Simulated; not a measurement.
# Structure of LaOF

LaOF (space group R3̄m, No. 166); a = 4.048 Å and c = 20.225 Å. This is the relaxed structure, by r²SCAN.

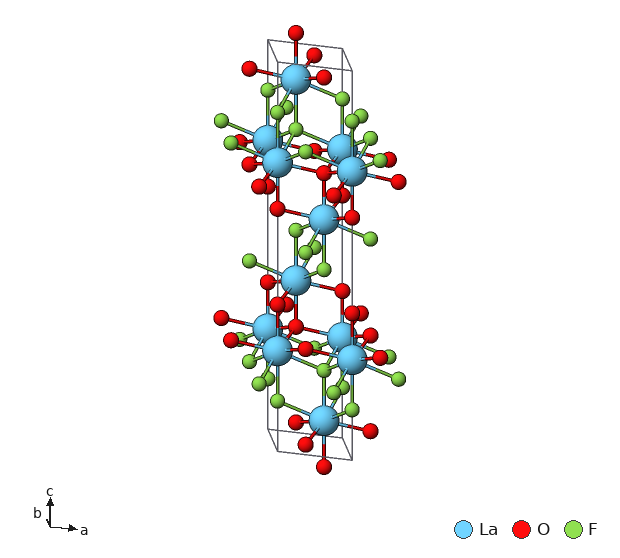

The frame is the conventional cell. Atoms beyond the cell are drawn where they complete the neighbours of those inside.

## Questions

1. By how many F or O atoms is La surrounded, and in which shape?
2. And seen from O: to which atoms is it bound?
3. And seen from F: to which atoms is it bound?

## Answers

1. Four O and four F, at the corners of a distorted cube, four at 2.41–2.42 Å and four at 2.58–2.60 Å.
2. To four La.
3. To four La.

Whether LaOF takes this structure at room conditions isn't tested here.

Cost of the run (cell relaxation, r2SCAN, LaOF, 6 atoms, k-mesh 8×8×8, cutoff 500 eV): 73 s of wall time on 2 threads of Arm Neoverse V1, shared host.
